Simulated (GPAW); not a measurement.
# AgBr: what the settings do to the optical spectrum, part 2 of 2

Aim: to see which settings the spectrum of AgBr depends on, and what each costs. The cell comes from an older database entry, whose edges can differ from later determinations, mostly by under a per cent.

GPAW 26.7.0; DFT, PBE, plane-wave PAW (GPAW data sets), scalar-relativistic, RPA, optical limit.

So far. Step 7 (Scissors of 1.2 eV): ε∞ goes from 5.78 to 4.94 and the main peak goes from 4.40 to 5.60 eV, at about the same cost with the bands' step included (this step alone took 14 s, against 14 s).

The database entry behind the starting cell differs from later determinations by our own check (about 0.6 % short of the room-temperature cell), so it need not match the best structure at ambient conditions.

## Step 8: Scissors of 1.6 eV (continued)

The Im ε has structure finer than the step of the table below, so its rows give means over 1 eV, whole bins alone (the curve runs from 0 to 14.0 eV). Peaks (eV: height): base run 4.4: 10.6; scissors of 1.6 eV 6.0: 10.6.

The runs together. The Im ε by photon energy; means over each step:

```tsv
photon energy (eV)	base run	scissors of 1.6 eV
1	0.0699	0.0246
2	0.285	0.0598
3	2.27	0.137
4	7.33	0.831
5	7.10	3.67
6	4.23	9.04
7	3.21	5.23
8	3.80	3.66
9	2.88	3.63
10	2.84	3.45
11	2.28	2.83
12	1.92	2.65
13	1.28	2.12
```

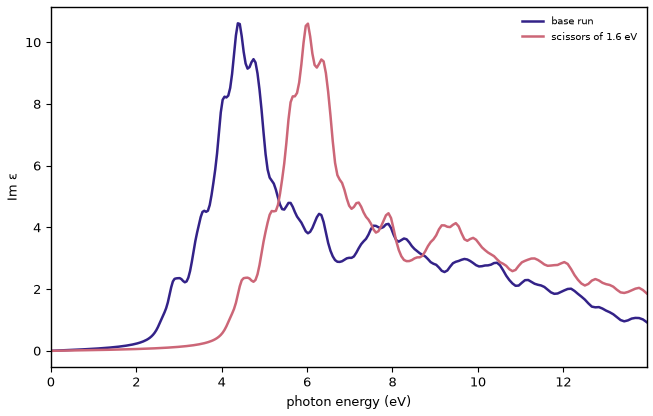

Im ε, plotted against photon energy.

ε∞ goes from 5.78 to 4.73 and the main peak goes from 4.40 to 6.00 eV, at about the same cost with the bands' step included (this step alone took 15 s, against 14 s).

## Step 9: Scissors of 2 eV

Contents of df.py:

```python
from gpaw.response.df import DielectricFunction

df = DielectricFunction('full.gpw', frequencies={'type': 'nonlinear', 'domega0': 0.03, 'omega2': 8},
                        ecut=50,
                        eta=0.15,
                        nbands=48,
                        eshift=2.0,
                        txt='df.txt')
for direction in ['x']:
    df.get_dielectric_function(xc='RPA', direction=direction, filename=f'df_{direction}.csv')
```

Started as:

```console
$ OMP_NUM_THREADS=1 python df.py
```

The program printed:

```text
Using integrator: PointIntegrator
NonLinearFrequencyDescriptor(from 0.000 to 100.485 eV, 541 points)
Nonperiodic BCs:  [False False False]
Using integrator: PointIntegrator
NonLinearFrequencyDescriptor(from 0.000 to 100.485 eV, 541 points)
Nonperiodic BCs:  [False False False]

Calculating chi0 body with:
    Ground state adapter containing:
    Number of spins: 1
    Number of kpoints: 1000
    Number of irreducible kpoints: 47
    Number of completely occupied states: 12
    Number of partially occupied states: 12

    Linear response parametrization:
    q_c: [0.0, 0.0, 0.0]
[...]
Calculating chi0 optical extensions with:
    Ground state adapter containing:
    Number of spins: 1
    Number of kpoints: 1000
    Number of irreducible kpoints: 47
    Number of completely occupied states: 12
    Number of partially occupied states: 12

    Linear response parametrization:
    Number of frequency points: 541
    Planewave cutoff: 50.0
    Number of bands: 48
    Number of planewaves: 27
    Broadening (eta): 0.15
Integrating chi0 head and wings.

Symmetries of q_c:
    Direct symmetries (Uq -> q): 48
    Indirect symmetries (TUq -> q): 0
In total 48 allowed symmetries.

47 groups of equivalent kpoints. 95.3% reduction.

Integral kind: spectral function wings
```

Elapsed: 15 s, on 1 thread of Arm Neoverse V1, shared host; peak memory 0.24 GiB.

This step gave:

| Quantity | Value |
| --- | --- |
| electronic dielectric constant ε∞, mean over x, y and z (by symmetry where fewer were run) | 4.542 |
| main peak of Im epsilon, first axis | 6.400 eV |

The runs together. Im ε against photon energy; read off at these points:

```tsv
photon energy (eV)	base run	scissors of 2 eV
0.00	0	0
0.50	0.0303	0.00959
1.00	0.0669	0.0199
1.50	0.122	0.0318
2.00	0.232	0.0466
2.50	0.748	0.0665
3.00	2.36	0.0959
3.50	4.28	0.145
4.00	7.91	0.252
4.38	10.6	0.517
4.50	9.87	0.767
5.00	6.80	2.38
5.50	4.65	4.28
6.00	3.84	7.87
6.39	4.16	10.6
6.50	3.47	9.90
7.00	3.01	6.83
7.50	3.96	4.67
7.91	4.11	4.08
8.00	3.86	3.88
8.50	3.32	3.51
9.00	2.80	3.03
9.50	2.89	3.96
10.00	2.75	3.88
10.50	2.79	3.36
11.00	2.17	2.83
11.50	2.11	2.92
12.00	1.95	2.78
12.50	1.67	2.82
13.00	1.30	2.19
13.50	0.983	2.13
```

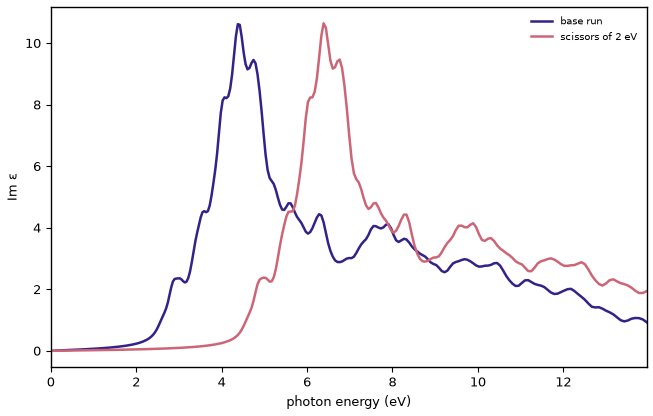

Im ε against photon energy.

ε∞ goes from 5.78 to 4.54 and the main peak goes from 4.40 to 6.40 eV, at about the same cost with the bands' step included (this step alone took 15 s, against 14 s).

The Im ε (base run) has its highest peak at 4.38 eV. 

## Step 10: Cost and result

Times include the step that made the bands; memory is that of the last step alone.

Times are for 1 thread of Arm Neoverse V1, shared host. The runs compared:

```tsv
no.	run	electronic dielectric constant ε∞, mean over x, y and z (by symmetry where fewer were run)	main peak of Im epsilon, first axis (eV)	time	memory (GiB)
1	dielectric function, RPA	5.780	4.400	88 s	0.24
2	scissors of 0.4 eV	5.456	4.801	88 s	0.24
3	scissors of 0.8 eV	5.179	5.201	87 s	0.24
4	scissors of 1.2 eV	4.939	5.603	88 s	0.24
5	scissors of 1.6 eV	4.728	6.003	89 s	0.24
6	scissors of 2 eV	4.542	6.400	88 s	0.24
```

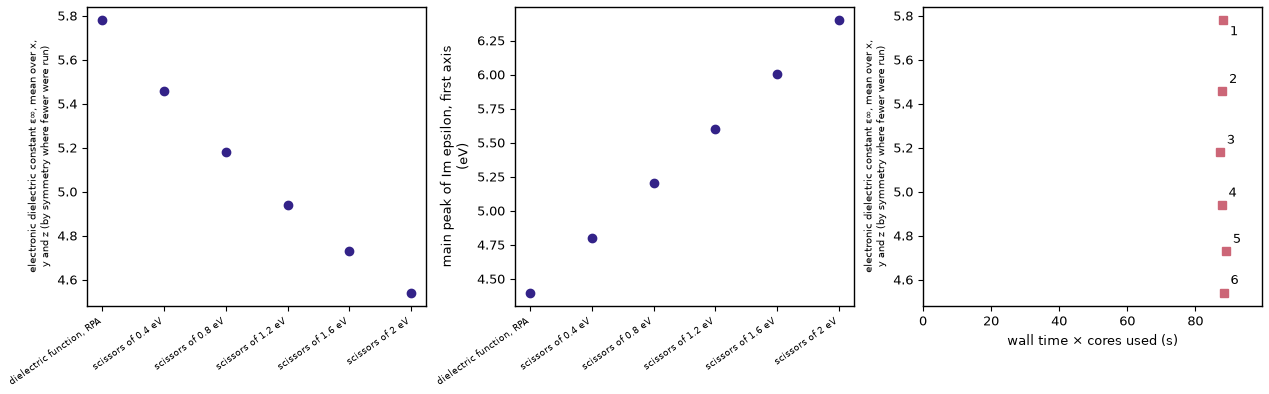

The series as plots; the last panel sets the first result against cost, with the runs numbered as in the table.

## Step 11: Outcome

```yaml
electronic_dielectric_constant_eps_infinity_mean_over_x_y_and_z_by_symmetry_where_fewer_were_run_rpa: 5.78
main_peak_of_im_epsilon_first_axis: 4.40 eV
```

ε∞ moves most in “scissors of 2 eV” (-21 %), “scissors of 1.6 eV” (-18 %) and “scissors of 1.2 eV” (-15 %). On the mesh the gap is 0.66 eV and the least direct gap 2.62 eV, so on this mesh the band edges lie at different points. Across the runs of step 10 the electronic dielectric constant ε∞, mean over x, y and z (by symmetry where fewer were run) runs from 4.54 (scissors of 2 eV) to 5.78 (dielectric function, RPA). Excitons and phonon-assisted transitions are missing; PBE gaps are as a rule too small, which pulls the onset down and ε∞ up. The sum runs over mesh points, so small or evenly spaced maxima can still be ripples of the mesh. In this version of GPAW the matrix elements of the optical limit are incomplete, which can lower ε − 1 by up to a tenth where first-row anions or d states rule, and shift it by more in d metals.

[Machine, clock and banner lines and Python warnings are left out of the logs.]

[Logs are printed without paths, hosts, clocks, repeated set-up lines and the standing remarks that a program may print on its own settings, such as how far it seeks lower states.]

[Hosts, paths, dates, database ids (printed as entryN), source tags and the programs' standing remarks are cut or masked in the printed files.]
